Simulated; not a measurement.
# SiO₂: the best doping with electrons

SiO₂ in the trigonal space group P3₂21; a = 4.950 Å and c = 5.442 Å, at 300 K. The bands were computed in the unnamed code with PBEsol on 12 × 12 × 8 k-points. The curves assume rigid bands and one relaxation time τ for all carriers. The cell was relaxed with the same functional.

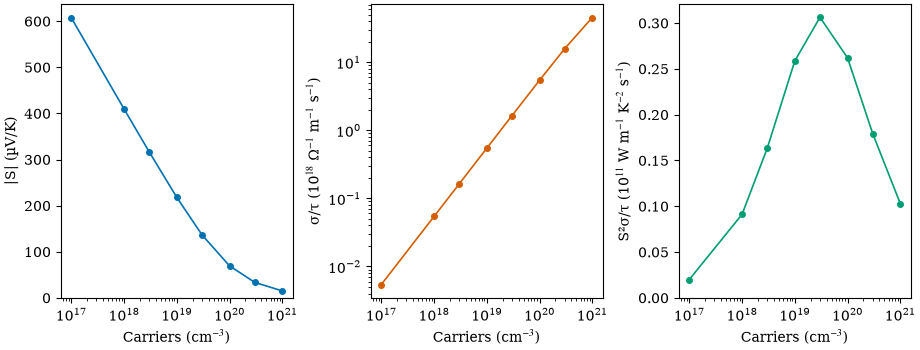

More electrons conduct better but lower |S|; S²σ weighs the two. Of the dopings shown, 3 × 10¹⁹ cm⁻³ gives the largest S²σ/τ, 3.06 × 10¹⁰ W m⁻¹ K⁻² s⁻¹, with |S| = 137 µV/K. To turn this into a power factor one needs τ, which these bands don't give: with τ = 10 fs it would be 3.1 µW cm⁻¹ K⁻². A crystal with so wide a gap can hardly be doped like this; the curves show what its bands alone would give.

Wall times in the study that this comes from, which may hold more runs than are used here (unnamed code, PBEsol, SiO2, 9 atoms, k-mesh 6×6×4, cutoff 600 eV), all on 4 threads of Arm Neoverse V1, shared host:

| run | dense mesh | runs | wall time |
| --- | --- | --- | --- |
| SCF | – | 1 | 3.7 s |
| cell relaxation | – | 2 | 23 to 28 s each |
| SCF, dense-mesh levels and bands, from a saved state | 12×12×8 | 1 | 36 s |
| SCF and states at listed k-points, from a saved state | – | 3 | 7.5 to 35 s each |

Each time is that of one step. Some steps read the files of earlier runs, which need not all be listed here.
